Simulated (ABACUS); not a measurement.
# Tb (P6_3/mmc) in ABACUS: a series of runs

One crystal, Tb, is run at these levels: PBE; tasks: equation of state.

All numbers are computed with ABACUS 3.10.1; they aren't measurements. Logs are shortened: lines on timing, memory, paths and dates and some standing lists are left out, and cuts for length are marked.

## 1. The crystal as given

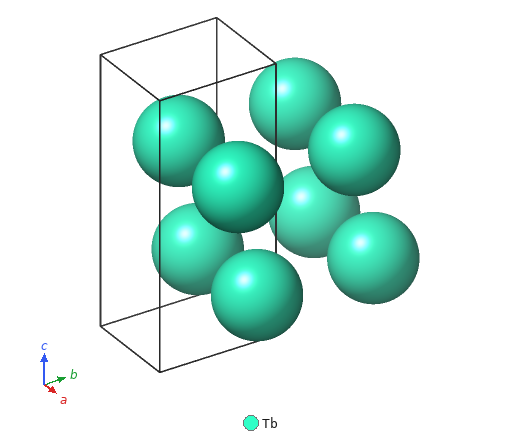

The structure, seen slightly off an axis (terbium teal).

## 2. Equation of state, PBE, 30.05 Å³/atom (volume scaled by 0.94)

Contents of INPUT:

```
INPUT_PARAMETERS
suffix              Tb
calculation         scf
basis_type          pw
pseudo_dir          ./
symmetry            1
dft_functional      pbe
ecutwfc             50
pseudo_rcut         10
nspin               1
nbands              15
ks_solver           dav
smearing_method     fd
smearing_sigma      0.00367493
scf_thr             1e-08
scf_nmax            100
mixing_type         broyden
mixing_beta         0.7
cal_force           1
cal_stress          1
kpar                4
```

Contents of STRU:

```
ATOMIC_SPECIES
Tb 158.9254 Tb.upf

LATTICE_CONSTANT
1.8897261246

LATTICE_VECTORS
3.5274895775 0.0000000000 0.0000000000
-1.7637447887 3.0548955857 0.0000000000
0.0000000000 0.0000000000 5.5773714686

ATOMIC_POSITIONS
Cartesian

Tb
0.0
2
1.7637447889 1.0182985285 4.1830286014 1 1 1
-0.0000000001 2.0365970572 1.3943428672 1 1 1
```

Contents of KPT:

```
K_POINTS
0
Gamma
6 6 4 0 0 0
```

Potentials or basis: PseudoDojo NC SR 0.4.1 PBE standard, lanthanides 3+ (f in core), plane waves.

Command:

```bash
$ OMP_NUM_THREADS=1 mpirun -np 4 abacus > log
```

running log:

```text
ABACUS v3.10.1

               Atomic-orbital Based Ab-initio Computation at UStc

 ------------------------------------------------------------------------------------

 READING GENERAL INFORMATION
                           global_out_dir = OUT.Tb/
                           global_in_card = INPUT
                               pseudo_dir = ./
                              orbital_dir =
                                    DSIZE = 4
                                    GSIZE = 1

 READING UNITCELL INFORMATION
                                    ntype = 1
                  lattice constant (Bohr) = 1.88973
              lattice constant (Angstrom) = 1

 READING ATOM TYPE 1
                               atom label = Tb
                      L=0, number of zeta = 1
                      L=1, number of zeta = 1
                      L=2, number of zeta = 1
             number of atom for this type = 2

                        TOTAL ATOM NUMBER = 2
CARTESIAN COORDINATES ( UNIT =       1.889726124600 Bohr ).
    atom                   x                   y                   z     mag                  vx                  vy                  vz
tauc_Tb1            1.7637447889        1.0182985285        4.1830286014  0.0000        0.0000000000        0.0000000000        0.0000000000
tauc_Tb2           -0.0000000001        2.0365970572        1.3943428672  0.0000        0.0000000000        0.0000000000        0.0000000000

                          Volume (Bohr^3) = 405.591
                             Volume (A^3) = 60.1023

 Lattice vectors: (Cartesian coordinate: in unit of a_0)
             +3.52749                  +0                  +0
             -1.76374             +3.0549                  +0
                   +0                  +0            +5.57737
 Reciprocal vectors: (Cartesian coordinate: in unit of 2 pi/a_0)
            +0.283488           +0.163672                  -0
                   -0           +0.327343                  -0
                   +0                  -0           +0.179296
 The esolver type has been set to : ksdft_pw

                PAO radial cut off (Bohr) = 10

 Read in pseudopotential file is Tb.upf
                     pseudopotential type = NC
          exchange-correlation functional = PBE
                 nonlocal core correction = 1
                        valence electrons = 11
                                     lmax = 3
                           number of zeta = 4
                     number of projectors = 7
                           L of projector = 0
                           L of projector = 0
                           L of projector = 1
                           L of projector = 1
                           L of projector = 2
                           L of projector = 2
                           L of projector = 3
     initial pseudo atomic orbital number = 20

 SETUP THE ELECTRONS NUMBER
            electron number of element Tb = 11
      total electron number of element Tb = 22
            AUTOSET number of electrons:  = 22
                           occupied bands = 11
                                   NBANDS = 15
                                   NLOCAL = 18

 SETUP THE PLANE WAVE BASIS
 energy cutoff for charge/potential (unit:Ry) = 200
            fft grid for charge/potential = [ 30, 30, 48 ]
                        fft grid division = [ 1, 1, 1 ]
        big fft grid for charge/potential = [ 30, 30, 48 ]
                                     nbxx = 43200
                                     nrxx = 43200

 SETUP PLANE WAVES FOR CHARGE/POTENTIAL
                    number of plane waves = 19217
                         number of sticks = 595

 PARALLEL PW FOR CHARGE/POTENTIAL
     PROC   COLUMNS(POT)             PW
        1            595          19217
 --------------- sum -------------------
        1            595          19217
                            number of |g| = 974
                                  max |g| = 18.0344
                                  min |g| = 0

----------- Double Check Mixing Parameters Begin ------------
mixing_type: broyden
mixing_beta: 0.7
mixing_gg0: 1
mixing_gg0_min: 0.1
mixing_ndim: 8
----------- Double Check Mixing Parameters End ------------

 LATTICE VECTORS: (CARTESIAN COORDINATE: IN UNIT OF A0)
             +3.52749                  +0                  +0
             -1.76374             +3.0549                  +0
                   +0                  +0            +5.57737
                       right hand lattice = 1
                                   NORM_A = 3.52749
                                   NORM_B = 3.52749
                                   NORM_C = 5.57737
                           ALPHA (DEGREE) = 90
                           BETA  (DEGREE) = 90
                           GAMMA (DEGREE) = 120

 The lattice vectors have been changed (STRU_SIMPLE.cif)

(for optimal symmetric configuration:)
                             BRAVAIS TYPE = 4
                     BRAVAIS LATTICE NAME = 04. Hexagonal cell
                                    ibrav = 4
                                    IBRAV = 4
                                  BRAVAIS = HEXAGONAL CELL
                       LATTICE CONSTANT A = 3.52749
                                C/A RATIO = 1.58112
Original cell was already a primitive cell.
                        ROTATION MATRICES = 24
              PURE POINT GROUP OPERATIONS = 12
                   SPACE GROUP OPERATIONS = 24
                                       C2 = 3
                                       C3 = 2
                                       C4 = 0
                                       C6 = 0
                                       S1 = 3
                                       S3 = 0
                                       S4 = 0
                                       S6 = 2
                              POINT GROUP = D_3d
                                       C2 = 7
                                       C3 = 2
                                       C4 = 0
                                       C6 = 2
                                       S1 = 7
                                       S3 = 2
                                       S4 = 0
                                       S6 = 2
               POINT GROUP IN SPACE GROUP = D_6h

 SETUP K-POINTS
                                    nspin = 1
                   Input type of k points = Monkhorst-Pack(Gamma)
                                   nkstot = 144
                       right hand lattice = 1
(for reciprocal lattice: )
                             BRAVAIS TYPE = 4
                     BRAVAIS LATTICE NAME = 04. Hexagonal cell
                                    ibrav = 4
                       right hand lattice = 1
(for k-lattice: )
                             BRAVAIS TYPE = 4
                     BRAVAIS LATTICE NAME = 04. Hexagonal cell
                                    ibrav = 4
                       right hand lattice = 1
                        ROTATION MATRICES = 24
                               nkstot_ibz = 21
K-POINTS REDUCTION ACCORDING TO SYMMETRY
     IBZ    DIRECT_X    DIRECT_Y    DIRECT_Z  WEIGHT  ibz2bz
       1  0.00000000  0.00000000  0.00000000  0.0069       0
       2 -0.16666667  0.16666667  0.00000000  0.0417       1
       3 -0.33333333  0.33333333  0.00000000  0.0417       2
       4  0.50000000  0.50000000  0.00000000  0.0208       3
       5 -0.16666667  0.33333333  0.00000000  0.0417       7
       6  0.50000000  0.33333333  0.00000000  0.0833       8
[... 13 lines left out ...]
      20  0.50000000  0.33333333  0.50000000  0.0833      80
      21  0.33333333  0.33333333  0.50000000  0.0139      86

                               nkstot now = 21
[... K-POINTS DIRECT COORDINATES: 21 rows ...]

           k-point number in this process = 6
       minimum distributed K point number = 5
[... stars of the k points ...]

[... K-POINTS CARTESIAN COORDINATES: 6 rows ...]

[... K-POINTS DIRECT COORDINATES: 6 rows ...]

 SETUP PLANE WAVES FOR WAVE FUNCTIONS
     energy cutoff for wavefunc (unit:Ry) = 50
              fft grid for wave functions = [ 30, 30, 48 ]
                    number of plane waves = 3549
                         number of sticks = 199

 PARALLEL PW FOR WAVE FUNCTIONS
     PROC   COLUMNS(POT)             PW
        1            199           3549
 --------------- sum -------------------
        1            199           3549

 SETUP NONLOCAL PSEUDOPOTENTIALS IN PLANE WAVE BASIS
 Tb non-local projectors:
 projector 1 L=0
 projector 2 L=0
 projector 3 L=1
 projector 4 L=1
 projector 5 L=2
 projector 6 L=2
 projector 7 L=3
      TOTAL NUMBER OF NONLOCAL PROJECTORS = 50

 Init Non-Local PseudoPotential table :
 Init Non-Local-Pseudopotential done.

                                     npwx = 2431

 Make real space PAO into reciprocal space.
       max mesh points in Pseudopotential = 1001
     dq(describe PAO in reciprocal space) = 0.01
                                    max q = 853

 number of pseudo atomic orbitals for Tb is 4
WARNING: norm of atomic wavefunction # 3 of atomic type Tb is 0.999439, renormalized
WARNING: norm of atomic wavefunction # 4 of atomic type Tb is 0.999197, renormalized

 -------------------------------------------
 SELF-CONSISTENT
 -------------------------------------------
                                 init_chg = atomic

 PW ALGORITHM --------------- ION=   1  ELEC=   1--------------------------------
 Notice: Threshold on eigenvalues was too large.
 hsover_error=0.22 > DRHO=0.00764304
 Origin diag ethr = 0.01
 New diag ethr = 3.47411e-05

 Density error is 0.00767928418872
                          Error Threshold = 3.47410774798e-05
----------------------------------------------------------
     Energy           Rydberg                 eV
----------------------------------------------------------
 E_KohnSham     -170.5866976059      -2320.9510904433
 E_Harris       -171.1059147180      -2328.0154016664
 E_Fermi        0.8283727200         11.2705890604
----------------------------------------------------------
[... 51 lines left out ...]
 Density error is 3.75048832164e-10
                          Error Threshold = 1.32199519337e-10
----------------------------------------------------------
     Energy           Rydberg                 eV
----------------------------------------------------------
 E_KohnSham     -170.5876382015      -2320.9638879035
 E_KS(sigma->0) -170.5862417629      -2320.9448883809
 E_Harris       -170.5876766511      -2320.9644110372
 E_band         -15.7631608764       -214.4688064094
 E_one_elec     -30.2632252594       -411.7523033852
 E_Hartree      21.7746652251        296.2595191035
 E_xc           -43.1500016178       -587.0858907115
 E_Ewald        -118.9462836721      -1618.3472138651
 E_entropy(-TS) -0.0027928773        -0.0379990452
 E_descf        0.0000000000         0.0000000000
 E_exx          0.0000000000         0.0000000000
 E_Fermi        0.8230251093         11.1978310838
----------------------------------------------------------

 charge density convergence is achieved
 final etot is -2320.9638879 eV
 EFERMI = 11.197831084 eV

 STATE ENERGY(eV) AND OCCUPATIONS    NSPIN == 1
 1/6 kpoint (Cartesian) = 0.0000 0.0000 0.0000 (2429 pws)
       1       -34.5681      0.0138889
       2       -34.4733      0.0138889
       3       -11.8023      0.0138889
       4       -11.0298      0.0138889
       5       -11.0298      0.0138889
       6       -10.8932      0.0138889
       7       -10.8932      0.0138889
       8       -10.8551      0.0138889
       9        6.12899      0.0138889
      10        8.89187      0.0138889
      11        12.7552    4.12620e-16
      12        12.9550    7.58977e-18
      13        12.9550    7.58977e-18
      14        13.2478    2.17388e-20
      15        13.6978    2.67963e-24
[... 69 lines left out ...]
 6/6 kpoint (Cartesian) = 0.14174 0.19095 0.0000 (2416 pws)
       1       -34.4883       0.166667
       2       -34.4569       0.166667
       3       -11.5779       0.166667
       4       -11.4456       0.166667
       5       -11.4043       0.166667
       6       -11.2741       0.166667
       7       -11.0925       0.166667
       8       -11.0812       0.166667
       9        9.50497       0.166667
      10        10.1665       0.166667
      11        10.2090       0.166667
      12        11.1284       0.133404
      13        12.3365    2.14423e-11
      14        12.8396    9.15298e-16
      15        13.3333    4.71515e-20

------------------------------------------------------------------------------------------
 TOTAL-FORCE (eV/Angstrom)
------------------------------------------------------------------------------------------
                       Tb1         0.0000000000         0.0000000000         0.0000000000
                       Tb2         0.0000000000         0.0000000000         0.0000000000
------------------------------------------------------------------------------------------

----------------------------------------------------------------
 TOTAL-STRESS (KBAR)
----------------------------------------------------------------
        30.2652364702        -0.0000000005         0.0000000000
        -0.0000000005        30.2652364702         0.0000000000
         0.0000000000         0.0000000000        29.0488031796
----------------------------------------------------------------
 TOTAL-PRESSURE: 29.859759 KBAR

 --------------------------------------------
 !FINAL_ETOT_IS -2320.9638879035037462 eV
 --------------------------------------------
```

It took 6.1 s on 4 MPI ranks of Intel Xeon Platinum 8375C at 2.90GHz (Ice Lake), shared host; peak memory 0.28 GiB.

Results:

| Property | Result |
| --- | --- |
| Free energy | -2320.9639 eV |
| Band gap on the k mesh | none (metal or under the smearing width) |

Caveat: the local potential of these files has a noisy tail that shifts the pressure, which isn't listed; the noisy tail tilts energy against volume too; the 4f electrons are frozen in the core as for a trivalent ion, so they carry no moment and show no levels.

## 3. Equation of state, PBE, 31.33 Å³/atom (volume scaled by 0.98)

INPUT is that of step 2.

Contents of STRU:

```
ATOMIC_SPECIES
Tb 158.9254 Tb.upf

LATTICE_CONSTANT
1.8897261246

LATTICE_VECTORS
3.5768314866 0.0000000000 0.0000000000
-1.7884157433 3.0976269324 0.0000000000
0.0000000000 0.0000000000 5.6553867681

ATOMIC_POSITIONS
Cartesian

Tb
0.0
2
1.7884157435 1.0325423107 4.2415400761 1 1 1
-0.0000000002 2.0650846217 1.4138466920 1 1 1
```

KPT is that of step 2.

Potentials or basis: PseudoDojo NC SR 0.4.1 PBE standard, lanthanides 3+ (f in core), plane waves.

Command:

```bash
$ OMP_NUM_THREADS=1 mpirun -np 4 abacus > log
```

It took 4.5 s on 4 MPI ranks of Intel Xeon Platinum 8375C at 2.90GHz (Ice Lake), shared host; peak memory 0.28 GiB.

It converged, with:

```
Free energy            : -2320.9959 eV
Band gap on the k mesh : none (metal or under the smearing width)
```

Caveat: the local potential of these files has a noisy tail that shifts the pressure, which isn't listed; the noisy tail tilts energy against volume too; the 4f electrons are frozen in the core as for a trivalent ion, so they carry no moment and show no levels.

## 4. Equation of state, PBE, 32.61 Å³/atom (volume scaled by 1.02)

INPUT is that of step 3.

Contents of STRU:

```
ATOMIC_SPECIES
Tb 158.9254 Tb.upf

LATTICE_CONSTANT
1.8897261246

LATTICE_VECTORS
3.6248483771 0.0000000000 0.0000000000
-1.8124241886 3.1392107794 0.0000000000
0.0000000000 0.0000000000 5.7313070592

ATOMIC_POSITIONS
Cartesian

Tb
0.0
2
1.8124241887 1.0464035930 4.2984802944 1 1 1
-0.0000000002 2.0928071864 1.4328267648 1 1 1
```

KPT is that of step 3.

Command:

```bash
$ OMP_NUM_THREADS=1 mpirun -np 4 abacus > log
```

It took 4.8 s on 4 MPI ranks of Intel Xeon Platinum 8375C at 2.90GHz (Ice Lake), shared host; peak memory 0.28 GiB.

It converged, with:

```yaml
Free_energy: -2320.9991 eV
Band_gap_on_the_k_mesh: none (metal or under the smearing width)
```

Caveat: the local potential of these files has a noisy tail that shifts the pressure, which isn't listed; the noisy tail tilts energy against volume too; the 4f electrons are frozen in the core as for a trivalent ion, so they carry no moment and show no levels.

## 5. Equation of state, PBE, 33.89 Å³/atom (volume scaled by 1.06)

INPUT is that of step 4.

Contents of STRU:

```
ATOMIC_SPECIES
Tb 158.9254 Tb.upf

LATTICE_CONSTANT
1.8897261246

LATTICE_VECTORS
3.6716257735 0.0000000000 0.0000000000
-1.8358128868 3.1797211930 0.0000000000
0.0000000000 0.0000000000 5.8052675657

ATOMIC_POSITIONS
Cartesian

Tb
0.0
2
1.8358128869 1.0599070642 4.3539506743 1 1 1
-0.0000000002 2.1198141288 1.4513168914 1 1 1
```

KPT is that of step 4.

Command:

```bash
$ OMP_NUM_THREADS=1 mpirun -np 4 abacus > log
```

Run time: 4.2 s. Hardware: 4 MPI ranks of Intel Xeon Platinum 8375C at 2.90GHz (Ice Lake), shared host; peak memory 0.32 GiB.

Results (log left out):

| Item | Value |
| --- | --- |
| Free energy | -2320.9782 eV |
| Band gap on the k mesh | none (metal or under the smearing width) |

Caveat: the local potential of these files has a noisy tail that shifts the pressure, which isn't listed; the noisy tail tilts energy against volume too; the 4f electrons are frozen in the core as for a trivalent ion, so they carry no moment and show no levels.

## 6. Equation of state, PBE

Potentials or basis: PseudoDojo NC SR 0.4.1 PBE standard, lanthanides 3+ (f in core), plane waves.

This step only gathers the single runs of the series.

Energy against volume, from the lowest point:
```
volume (Å³/atom)  energy (meV/atom)
          30.051              17.61
          31.330               1.61
          32.609               0.00
          33.888              10.48
```

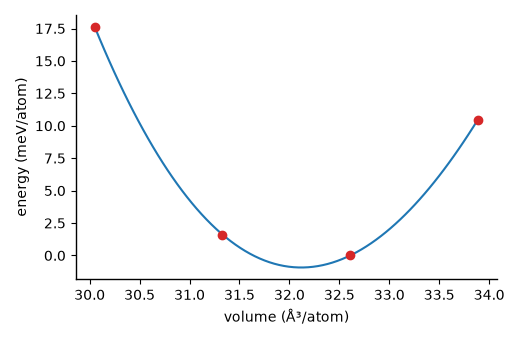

E(V) and its fit.

Caveat: the local potential of these files has a noisy tail that shifts the pressure, which isn't listed; the noisy tail tilts energy against volume too; the 4f electrons are frozen in the core as for a trivalent ion, so they carry no moment and show no levels.
